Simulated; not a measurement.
# CaRhO3: properties at the relaxed cell, part 2 of 3

This session takes CaRhO3 and sets out to see whether it has a gap, which orbitals make up the states near it and how charge is shared and repeat the electronic structure at other levels of theory.

DFT PBE, scalar-relativistic, plane waves, PAW. The steps go on from the part before. Steps at another level of theory say so in their titles or inputs.

### 3 Level of theory: r2SCAN

Contents of input.yaml:

```yaml
crystal:
  lattice:
    - [1.570797706, -4.9380784183, 0.0]
    - [1.570797706, 4.9380784183, 0.0]
    - [0.0, 0.0, 7.3481975692]
  atoms:
    - { symbol: Ca, position: [0.7486962726, 0.2513037274, 0.25] }
    - { symbol: Ca, position: [0.2513037274, 0.7486962726, 0.75] }
    - { symbol: Rh, position: [0.0, 0.0, 0.5], spin: 1.0 }
    - { symbol: Rh, position: [0.0, 0.0, 0.0], spin: 1.0 }
    - { symbol: O, position: [0.076622521, 0.923377479, 0.25] }
    - { symbol: O, position: [0.923377479, 0.076622521, 0.75] }
    - { symbol: O, position: [0.3738985891, 0.6261014109, 0.4480018683] }
    - { symbol: O, position: [0.6261014109, 0.3738985891, 0.5519981317] }
    - { symbol: O, position: [0.3738985891, 0.6261014109, 0.0519981317] }
    - { symbol: O, position: [0.6261014109, 0.3738985891, 0.9480018683] }
basis:
  ecutwfc: 500
kpoints:
  mp_grid: { grid: [12, 12, 6] }
  band_path:
    path:
      - [[0.0, 0.0, 0.0], [-0.5, 0.5, 0.0], [-0.27529674, 0.72470326, 0.0]]
      - [[0.27529674, 0.27529674, 0.0], [0.0, 0.0, 0.0], [0.0, 0.0, 0.5], [0.27529674, 0.27529674, 0.5]]
      - [[-0.27529674, 0.72470326, 0.5], [-0.5, 0.5, 0.5], [-0.5, 0.5, 0.0]]
      - [[0.0, 0.0, 0.0], [0.0, 0.5, 0.0], [0.0, 0.5, 0.5], [0.0, 0.0, 0.5], [-0.5, 0.5, 0.5]]
    npoints: 14
hamiltonian:
  xc: r2scan
scf:
  occupations: { method: gaussian, width: 0.1 }
  n_extra_bands: 25
output:
  forces: true
  stress: true
  eigenvalues: true
  populations: true
  dos: { projected: true, de: 0.02, nscf_kmesh: { grid: [18, 18, 9] } }
  bader: true
  write_density: true
  write_potential: true
  elf: true
  volumetric_format: npy
magnetization:
  spin_polarized: true
```

Run with:

```sh
> dft run input.yaml --threads 2 --pin off --max-ram 5120MiB --backend cpu --events-out ev --progress --plain --runs-dir out
```

Output:

```text
Warning: RAYON_NUM_THREADS=2 ignored (pool sized by the plan → 2); use --threads N
scf.n_extra_bands = 25 over 45 filled bands (N_el = 90.0): the run solves 70 bands
Engine: dft, aarch64-unknown-linux-gnu
Pseudopotentials: kind: paw
Pseudopotential: Ca, paw, valence charge 10, recommended cutoff 500 eV (meta_gga), Ca.paw
Pseudopotential: Rh, paw, valence charge 17, recommended cutoff 500 eV (meta_gga), Rh.paw
Pseudopotential: O, paw, valence charge 6, recommended cutoff 500 eV (meta_gga), O.paw
Functional definition: r2SCAN
  parameter k0 = 0.174
  parameter k1 = 0.065
  parameter a1 = 4.9479
  exchange = r2scan_x(k0 = k0, k1 = k1, a1 = a1)
  correlation = r2scan_c
Crystal: 10 atoms, lattice volume = 113.996 Å³
Basis set: ecut = 500 eV, 2937 PW (Γ), exchange–correlation on 160×160×216 points (64 copies of the dense FFT grid, shifted against one another)
Bands: 70, of which v1, the nominal top of the filled ones, is band 45 counted from 1 (44 counted from 0)
Symmetry: 8 space group operations
Space group: Cmcm (ITA 63), of the structure as read, at distance tolerance 4.8e-5 Å
Magnetic group: BNS 63.457 (UNI 555), of the structure as read, at distance tolerance 4.8e-5 Å
k-points: 172 of 864
Non-local potential: Ca, projectors of the file, l = 0: 3, l = 1: 2, l = 2: 2
Non-local potential: Rh, projectors of the file, l = 0: 3, l = 1: 2, l = 2: 2, l = 3: 1
Non-local potential: O, projectors of the file, l = 0: 2, l = 1: 2, l = 2: 1
PAW form: soft (Blöchl's): semilocal exchange-correlation on the pseudo side does not see the compensation charge
PAW frozen core: Ca, regenerated for the run's functional (the file was generated under x = pbe(κ = 0.804, μ = 0.2195149727645171), c = pbe(β = 0.06672455060314922))
PAW frozen core: Rh, regenerated for the run's functional (the file was generated under x = pbe(κ = 0.804, μ = 0.2195149727645171), c = pbe(β = 0.06672455060314922))
PAW frozen core: O, regenerated for the run's functional (the file was generated under x = pbe(κ = 0.804, μ = 0.2195149727645171), c = pbe(β = 0.06672455060314922))
PAW one-centre angular grid: Ca, 302 points (default); XC on 160 Gauss nodes
PAW one-centre angular grid: Rh, 590 points (default); XC on 160 Gauss nodes
PAW one-centre angular grid: O, 302 points (default); XC on 160 Gauss nodes
Initial density: superposition of atomic densities (chi_scale 0.1, normalization cell, long waves kept (reshape's long-wave potential 0.05 eV rms))
Starting moments: Σ|m| = 2 μB on 2 of 10 sites
Initial wavefunctions: pseudopotential atomic-orbital guess
Functional: x = r2scan, c = r2scan; τ floored in thin density (d = 2e-4 eV/Å³)
SCF iter   1: F=—  HF=-19892.138901 eV  |F-HF|=—  |Δ(HF+E_count)|=         —  Δρ=6.72e-2 (↑6.72e-2 ↓5.91e-2)  dr2=2.41e1  dr2_τ=2.39e-1  dr2_m=3.19e-1  M=2.000 μB ∫|m|=2.115 μB  β_m=1.00  ethr=3.10e-3  ⟨swp⟩=8.7  Hψ=127880  notcnv=0  defer=1130
Mixer restart at iter 1: flushing history
preconditioner: auto → Kerker (q_TF=auto, 2.623 Å⁻¹)  [metal: Δε(μ)=0.013 eV  Ē_g=16.915 eV  σ=0.100 eV  W_gap=0.07  n_scr=30 (ndim 8)  ℏωp=29.1 eV  f_vac=0.000  D(μ)=3.52/eV (n_scr^D=26)]
spin=Collinear: Kerker preconditioning applied to the charge; magnetization (m = ρ↑ − ρ↓) channel mixes plain (no charge-response kernel on spin).
SCF iter   2: F=—  HF=-19891.424207 eV  |F-HF|=—  |Δ(HF+E_count)|=   7.15e-1  Δρ=4.59e-2 (↑4.59e-2 ↓4.48e-2)  dr2=1.40e1  dr2_τ=3.50e-2  dr2_m=2.38e-2  M=2.000 μB ∫|m|=2.140 μB  β_m=1.00  ethr=3.10e-3  ⟨swp⟩=2.7  Hψ=40607  notcnv=0  defer=6455  κ⁻¹=1.0e0(r=1)
SCF iter   3: F=—  HF=-19889.140229 eV  |F-HF|=—  |Δ(HF+E_count)|=    2.28e0  Δρ=1.68e-2 (↑1.68e-2 ↓1.68e-2)  dr2=2.07e0  dr2_τ=2.10e-2  dr2_m=3.33e-2  M=2.000 μB ∫|m|=2.175 μB  β_m=1.00  ethr=3.10e-3  ⟨swp⟩=2.5  Hψ=44445  notcnv=0  defer=6699  κ⁻¹=4.8e-2(r=2)
SCF iter   4: F=—  HF=-19888.717063 eV  |F-HF|=—  |Δ(HF+E_count)|=   4.23e-1  Δρ=1.31e-2 (↑1.25e-2 ↓1.31e-2)  dr2=8.93e-1  dr2_τ=9.82e-3  dr2_m=6.65e-3  M=2.000 μB ∫|m|=2.144 μB  β_m=1.00  ethr=2.30e-3  ⟨swp⟩=2.0  Hψ=29479  notcnv=0  defer=6850  κ⁻¹=9.1e-3(r=3)
SCF iter   5: F=—  HF=-19888.884222 eV  |F-HF|=—  |Δ(HF+E_count)|=   1.67e-1  Δρ=6.58e-3 (↑6.58e-3 ↓5.89e-3)  dr2=1.67e-1  dr2_τ=2.07e-3  dr2_m=2.59e-3  M=2.000 μB ∫|m|=2.118 μB  β_m=1.00  ethr=9.92e-4  ⟨swp⟩=2.0  Hψ=40618  notcnv=0  defer=6854  κ⁻¹=2.3e-3(r=4)
SCF iter   6: F=—  HF=-19888.936560 eV  |F-HF|=—  |Δ(HF+E_count)|=         —  Δρ=4.30e-3 (↑4.30e-3 ↓4.03e-3)  dr2=4.87e-2  dr2_τ=9.52e-4  dr2_m=8.35e-4  M=2.000 μB ∫|m|=2.120 μB  β_m=1.00  ethr=1.85e-4  ⟨swp⟩=2.6  Hψ=39404  notcnv=0  defer=6868
Mixer restart at iter 6: flushing history
SCF iter   7: F=—  HF=-19888.936598 eV  |F-HF|=—  |Δ(HF+E_count)|=   3.77e-5  Δρ=3.14e-3 (↑3.14e-3 ↓3.09e-3)  dr2=3.39e-2  dr2_τ=5.78e-4  dr2_m=8.74e-5  M=2.000 μB ∫|m|=2.120 μB  β_m=1.00  ethr=5.41e-5  ⟨swp⟩=1.0  Hψ=26225  notcnv=0  defer=6868  κ⁻¹=1.0e0(r=1)
SCF iter   8: F=—  HF=-19888.934752 eV  |F-HF|=—  |Δ(HF+E_count)|=   1.85e-3  Δρ=1.02e-3 (↑9.96e-4 ↓1.02e-3)  dr2=6.51e-3  dr2_τ=6.50e-5  dr2_m=3.27e-4  M=2.000 μB ∫|m|=2.124 μB  β_m=1.00  ethr=3.76e-5  ⟨swp⟩=2.5  Hψ=39419  notcnv=0  defer=6868  κ⁻¹=1.1e-2(r=2)
[... 1 line left out ...]
SCF iter  10: F=—  HF=-19888.934488 eV  |F-HF|=—  |Δ(HF+E_count)|=   6.08e-4  Δρ=4.74e-4 (↑4.74e-4 ↓4.22e-4)  dr2=8.69e-4  dr2_τ=1.19e-5  dr2_m=5.15e-5  M=2.000 μB ∫|m|=2.119 μB  β_m=1.00  ethr=3.51e-6  ⟨swp⟩=3.0  Hψ=38777  notcnv=0  defer=6868  κ⁻¹=2.2e-3(r=4)
SCF iter  11: F=—  HF=-19888.934382 eV  |F-HF|=—  |Δ(HF+E_count)|=   1.06e-4  Δρ=2.78e-4 (↑2.49e-4 ↓2.78e-4)  dr2=1.21e-4  dr2_τ=4.44e-6  dr2_m=5.00e-6  M=2.000 μB ∫|m|=2.119 μB  β_m=1.00  ethr=9.65e-7  ⟨swp⟩=2.0  Hψ=39525  notcnv=0  defer=6868  κ⁻¹=1.0e-3(r=5)
SCF iter  12: F=—  HF=-19888.934411 eV  |F-HF|=—  |Δ(HF+E_count)|=   2.96e-5  Δρ=1.74e-4 (↑1.63e-4 ↓1.74e-4)  dr2=5.80e-5  dr2_τ=1.57e-6  dr2_m=8.16e-7  M=2.000 μB ∫|m|=2.120 μB  β_m=1.00  ethr=1.34e-7  ⟨swp⟩=2.0  Hψ=24768  notcnv=0  defer=6871  κ⁻¹=4.3e-4(r=6)
SCF iter  13: F=—  HF=-19888.934458 eV  |F-HF|=—  |Δ(HF+E_count)|=   4.71e-5  Δρ=5.52e-5 (↑5.52e-5 ↓4.31e-5)  dr2=7.29e-6  dr2_τ=1.69e-7  dr2_m=1.89e-7  M=2.000 μB ∫|m|=2.120 μB  β_m=1.00  ethr=6.45e-8  ⟨swp⟩=2.0  Hψ=39500  notcnv=0  defer=6873  κ⁻¹=5.8e-5(r=7)
SCF iter  14: F=—  HF=-19888.934463 eV  |F-HF|=—  |Δ(HF+E_count)|=   4.62e-6  Δρ=2.69e-5 (↑2.58e-5 ↓2.69e-5)  dr2=2.71e-6  dr2_τ=3.35e-8  dr2_m=4.40e-8  M=2.000 μB ∫|m|=2.120 μB  β_m=1.00  ethr=8.10e-9  ⟨swp⟩=2.0  Hψ=39551  notcnv=0  defer=6873  κ⁻¹=2.3e-5(r=8)
SCF iter  15: F=—  HF=-19888.934463 eV  |F-HF|=—  |Δ(HF+E_count)|=   1.96e-7  Δρ=1.37e-5 (↑1.37e-5 ↓1.24e-5)  dr2=8.46e-7  dr2_τ=8.98e-9  dr2_m=2.08e-8  M=2.000 μB ∫|m|=2.120 μB  β_m=1.00  ethr=3.01e-9  ⟨swp⟩=2.3  Hψ=38979  notcnv=0  defer=6871  κ⁻¹=4.7e-6(r=8)
SCF iter  16: F=—  HF=-19888.934463 eV  |F-HF|=—  |Δ(HF+E_count)|=   5.09e-8  Δρ=1.20e-5 (↑8.02e-6 ↓1.20e-5)  dr2=3.53e-7  dr2_τ=7.28e-9  dr2_m=2.06e-8  M=2.000 μB ∫|m|=2.120 μB  β_m=1.00  ethr=9.41e-10  ⟨swp⟩=2.0  Hψ=31840  notcnv=0  defer=6871  κ⁻¹=9.5e-6(r=8)
SCF iter  17: F=—  HF=-19888.934463 eV  |F-HF|=—  |Δ(HF+E_count)|=   9.76e-9  Δρ=4.40e-6 (↑3.49e-6 ↓4.40e-6)  dr2=4.63e-8  dr2_τ=1.15e-9  dr2_m=3.24e-9  M=2.000 μB ∫|m|=2.120 μB  β_m=1.00  ethr=3.92e-10  ⟨swp⟩=2.1  Hψ=34542  notcnv=0  defer=6871  κ⁻¹=4.7e-6(r=8)
SCF iter  18: F=—  HF=-19888.934463 eV  |F-HF|=—  |Δ(HF+E_count)|=   1.88e-8  Δρ=2.60e-6 (↑2.31e-6 ↓2.60e-6)  dr2=1.37e-8  dr2_τ=4.87e-10  dr2_m=5.19e-10  M=2.000 μB ∫|m|=2.120 μB  β_m=1.00  ethr=5.14e-11  ⟨swp⟩=2.3  Hψ=35591  notcnv=0  defer=6871  κ⁻¹=3.8e-6(r=8)
SCF iter  19: F=-19888.934463 eV  HF=-19888.934463 eV  |F-HF|=6.24e-9  |Δ(HF+E_count)|=   1.36e-8  Δρ=1.75e-6 (↑1.75e-6 ↓1.71e-6)  dr2=1.16e-8  dr2_τ=1.54e-10  dr2_m=8.39e-11  M=2.000 μB ∫|m|=2.120 μB  ethr=1.52e-11  ⟨swp⟩=12.8  Hψ=179296  notcnv=0
SCF 1 converged in 19 iterations: F = -19888.934463 eV  dr2 = 1.16e-8
this state was not tested for a lower state beside it, because the mixer in use, unlike msr1, does not test its closes by its own steps (another_mixer; see scf.mixing.algorithm and scf.lower_state_search)
NSCF: frozen V_eff on 158 k-points
NSCF: frozen V_eff on 455 k-points
SCF converged after 19 iterations
Magnetization: 2.0000 μB (46.0000 up, 44.0000 down)
Absolute magnetization: 2.0970 μB (∫|ρ↑−ρ↓|, with the PAW one-centre terms)
Spin contamination: 0.0054 ħ² per cell (⟨S²⟩ above its minimum at these occupations)
Per-site moments (μB) at R_I (Å): [(0.0023396073201106572, 0.9546018975974108), (0.0023396073201107947, 0.9546018975974108), (0.49083761991338554, 0.8195576633311143), (0.49083761991338554, 0.8195576633311143), (0.1635022004242066, 0.8195576633311143), (0.1635022004242065, 0.8195576633311143), (0.10827735909864032, 0.8417845171742416), (0.10827735909864016, 0.8417845171742419), (0.10827735909864047, 0.8417845171742416), (0.10827735909864036, 0.8417845171742419)]
Free energy (F): -19888.934463 eV
Harris-Foulkes:  -19888.934463 eV  (|F-HF|=6.24e-9)
Internal energy: -19888.918813 eV  (E = F + TS)
E sigma→0 (E₀):  -19888.926638 eV
Entropy (-TS):   -0.015649 eV (-1.565 meV/atom)
Fermi energy:    11.012506 eV
--- Per-component energies (eV) ---
  E_band       = -717.489729
  E_kinetic    = 2749.245010
  E_local      = -7508.273626  (includes V_loc(G=0)·N_el)
  E_nonlocal   = 1117.679849
  E_hartree    = 2675.237173
  E_xc         = -1146.077735
  E_vxc        = -1645.991868  (∫ρ·V_xc dr)
  E_paw        = -9891.101183  (= ΣΔE_a)
  E_vpaw       = -885.718066  (= ΣTr[D̂ρ^β])
  E_aug_tail   = 0.006978  (compensation charges beyond the density's cutoff)
  E_vtau       = 105.083665  (kinetic-family band-sum trace: ∫τ·v_τ [+ j·A + Jᵃ·Aᵃ] dr)
  E_ewald      = -7884.262384
  E_core_change = -1.372895  (= ΣΔE_core)
  E_smearing   = -0.015649  (= −TS)
  E_closure    = 0.000000  (closes the sum)
  Σ components = -19888.934463   (vs F -19888.934463, Δ=0.00e0)
--- Forces (eV/Å), atoms counted from 1 ---
  atom   1  Ca     0.00000000    -0.02403243     0.00000000
  atom   2  Ca     0.00000000     0.02403243     0.00000000
  atom   3  Rh     0.00000000     0.00000000     0.00000000
  atom   4  Rh     0.00000000     0.00000000    -0.00000000
  atom   5  O      0.00000000     0.15435590     0.00000000
  atom   6  O      0.00000000    -0.15435590     0.00000000
  atom   7  O     -0.00000000    -0.12411289     0.02647122
  atom   8  O     -0.00000000     0.12411289    -0.02647122
  atom   9  O     -0.00000000    -0.12411289    -0.02647122
  atom  10  O     -0.00000000     0.12411289     0.02647122
  max |Σ_I F_I| component: 4.16e-17 eV/Å
--- Stress (GPa, compression-positive) ---
       -5.688134       0.000000       0.000000
        0.000000      -4.285650       0.000000
        0.000000       0.000000      -5.070199
  P = ⅓ Tr σ = -5.0147 GPa (-50.147 kbar)
--- Band table (eV; the first three rows and the last of 344) ---
  k-point 0 ↑: bands = ["-71.0166", "-71.0160", "-38.2706", "-38.2504", "-38.1161", "-38.1151", "-37.7686", "-37.7662", "-29.4487", "-29.4370", "-10.2647", "-10.1647", "-10.0597", "-9.6001", "-9.3780", "-9.3616", "-8.8588", "-7.7139", "-7.6628", "-7.6618", "-7.3232", "-7.0348", "3.8308", "4.2912", "4.8027", "4.8061", "4.8091", "5.1043", "6.4019", "6.6655", "6.9499", "7.1464", "7.3053", "7.5635", "7.6239", "8.2013", "8.3248", "9.0261", "9.2000", "9.2723", "9.3141", "9.3293", "9.5857", "10.3270", "10.4473", "10.5770", "13.0368", "13.6486", "13.8470", "14.3916", "16.4050", "16.8854", "17.0452", "17.6933", "17.8569", "18.2460", "18.7170", "19.0375", "19.3882", "19.6129", "19.7468", "20.6318", "21.2419", "22.1578", "24.3403", "25.0956", "25.1177", "26.1083", "26.1477", "26.7459"]
[... 3 lines left out ...]
--- Löwdin populations: 10 sites ---
  site symbol       q [e]    m [muB]
     0     Ca      8.2838     0.0065
     1     Ca      8.2838     0.0065
     2     Rh     15.7245     0.5409
     3     Rh     15.7245     0.5409
     4      O      6.8612     0.1975
     5      O      6.8612     0.1975
     6      O      6.8860     0.1275
     7      O      6.8860     0.1275
     8      O      6.8860     0.1275
     9      O      6.8860     0.1275
  spilling = 0.007966 (of n_electrons = 90.000000)
--- Bader charges: 10 sites ---
  site symbol  charge [e]  shift [e]    m [muB]
     0     Ca      1.5954     0.0004     0.0041
     1     Ca      1.5954     0.0004     0.0041
     2     Rh      1.5568     0.0011     0.5863
     3     Rh      1.5568     0.0011     0.5863
     4      O     -1.0365     0.0001     0.1779
     5      O     -1.0365     0.0001     0.1779
     6      O     -1.0578     0.0007     0.1158
     7      O     -1.0579     0.0007     0.1158
     8      O     -1.0579     0.0007     0.1158
     9      O     -1.0578     0.0007     0.1158
  estimated error of the sums over rays = 3.4e-4 e
```

Wall time 12 min (2 threads of Arm Neoverse V1, shared host); peak memory 3.8 GiB.

Per atom:

| atom | moment in the atom's sphere (μB) | Löwdin electrons | Bader charge (e) | Bader volume (Å³) |
| --- | --- | --- | --- | --- |
| Ca1 | 0.00 | 8.28 | +1.60 | 10.9 |
| Ca2 | 0.00 | 8.28 | +1.60 | 10.9 |
| Rh3 | 0.49 | 15.72 | +1.56 | 11.3 |
| Rh4 | 0.49 | 15.72 | +1.56 | 11.3 |
| O5 | 0.16 | 6.86 | -1.04 | 11.3 |
| O6 | 0.16 | 6.86 | -1.04 | 11.3 |
| O7 | 0.11 | 6.89 | -1.06 | 11.8 |
| O8 | 0.11 | 6.89 | -1.06 | 11.8 |
| O9 | 0.11 | 6.89 | -1.06 | 11.8 |
| O10 | 0.11 | 6.89 | -1.06 | 11.8 |

The Löwdin counts miss 0.72 of the 90 electrons, which the atomic orbitals do not span, so they are no charges.

From bands.tsv, the levels nearest the Fermi level at the path's corners, in eV from the Fermi level:

```tsv
point	band 43 dn	band 45 up	band 46 up	band 44 dn	band 45 dn	band 46 dn	band 47 up	band 47 dn
Γ	-1.12	-0.56	-0.44	-0.08	0.08	0.68	2.02	2.27
Y	-1.24	-0.45	-0.41	0.09	0.26	0.66	1.68	1.90
C0	-1.22	-0.58	-0.39	-1.00	0.38	0.76	1.85	2.17
Σ0	-1.22	-0.58	-0.39	-1.00	0.38	0.76	1.85	2.17
Γ	-1.12	-0.56	-0.44	-0.08	0.08	0.68	2.02	2.27
Z	-0.04	-0.44	-0.44	-0.04	0.20	0.20	2.57	2.74
A0	-0.68	-0.64	-0.64	-0.68	0.41	0.41	1.88	2.19
E0	-0.68	-0.64	-0.64	-0.68	0.41	0.41	1.88	2.19
T	-0.10	-0.43	-0.43	-0.10	0.22	0.22	2.72	2.90
Y	-1.24	-0.45	-0.41	0.09	0.26	0.66	1.68	1.90
Γ	-1.12	-0.56	-0.44	-0.08	0.08	0.68	2.02	2.27
S	-1.28	-0.52	-0.42	-1.03	0.44	0.73	1.89	2.20
R	-0.71	-0.62	-0.62	-0.71	0.42	0.42	2.01	2.33
Z	-0.04	-0.44	-0.44	-0.04	0.20	0.20	2.57	2.74
T	-0.10	-0.43	-0.43	-0.10	0.22	0.22	2.72	2.90
```

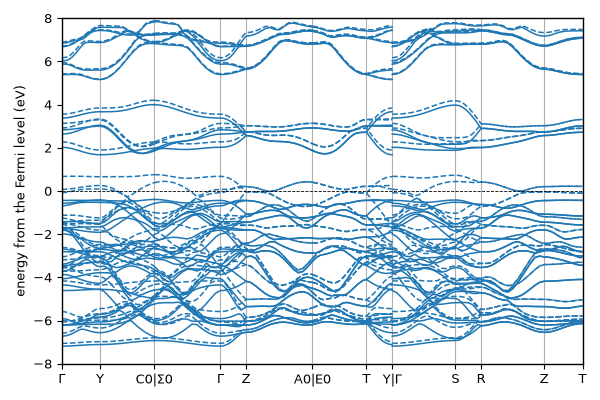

Bands along the path. Spin down is dashed. Deeper bands lie below the window drawn.

Counts of states by energy window (eV from the Fermi level), total and by projection:

```
from  to  total  Rh 4d  O 2p
  -7  -6   4.57   1.82  2.55
  -6  -5   8.48   2.83  5.19
  -5  -4   7.16   1.97  4.82
  -4  -3   5.25   0.94  4.06
  -3  -2   8.71   0.84  7.54
  -2  -1   5.89   2.59  3.11
  -1   0   5.73   2.98  2.57
   0   1   2.02   1.06  0.89
   1   2   0.89   0.49  0.29
   2   3   4.95   2.58  1.89
   3   4   2.06   0.98  0.91
   4   5   0.09   0.04  0.05
   5   6   1.24   0.01  0.05
```

A further 44 or so states lie below the table's range.

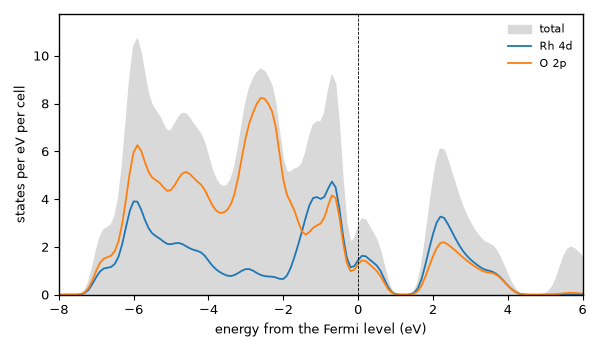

Total and projected density of states, smoothed over about 0.40 eV.

The maps below are laid out on this run's own conventional cell (a, b, c = 3.142, 9.876, 7.348 Å).

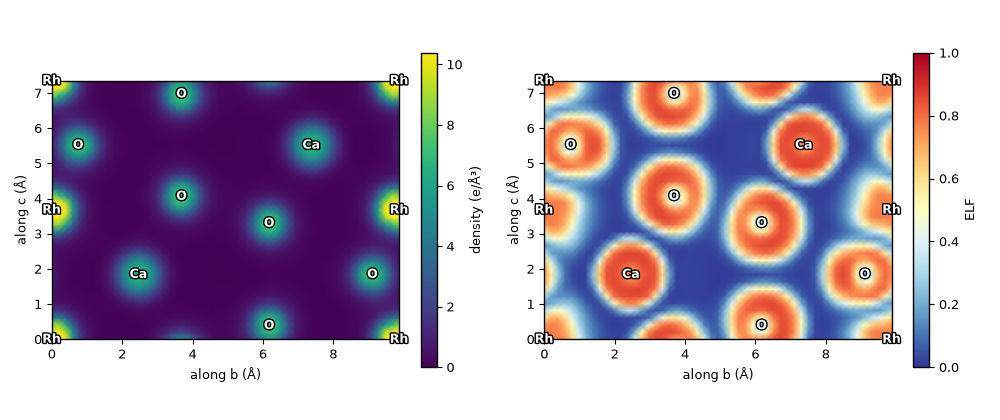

Density (left) and ELF (right) in a lattice plane of the grid's cell (edges 9.88 and 7.35 Å, at 0.000 of the third edge), which holds Ca and Rh and O. Only atoms in the plane are labelled; the density scale stops at 10.39 e/Å³. Both are smooth fields of the valence electrons: close to the nuclei they are not physical.

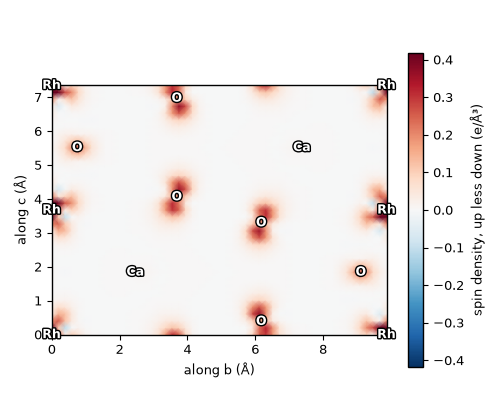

Spin density in a lattice plane of the grid's cell (edges 9.88 and 7.35 Å, at 0.000 of the third edge), which holds Ca and Rh and O.

Maxima of ELF outside the ion cores: 0.87 in the shell around O, 0.7 Å from O; 0.86 beside O, off the lines to its neighbours, 0.7 Å from O.

(Continued in part 3 of 3.)
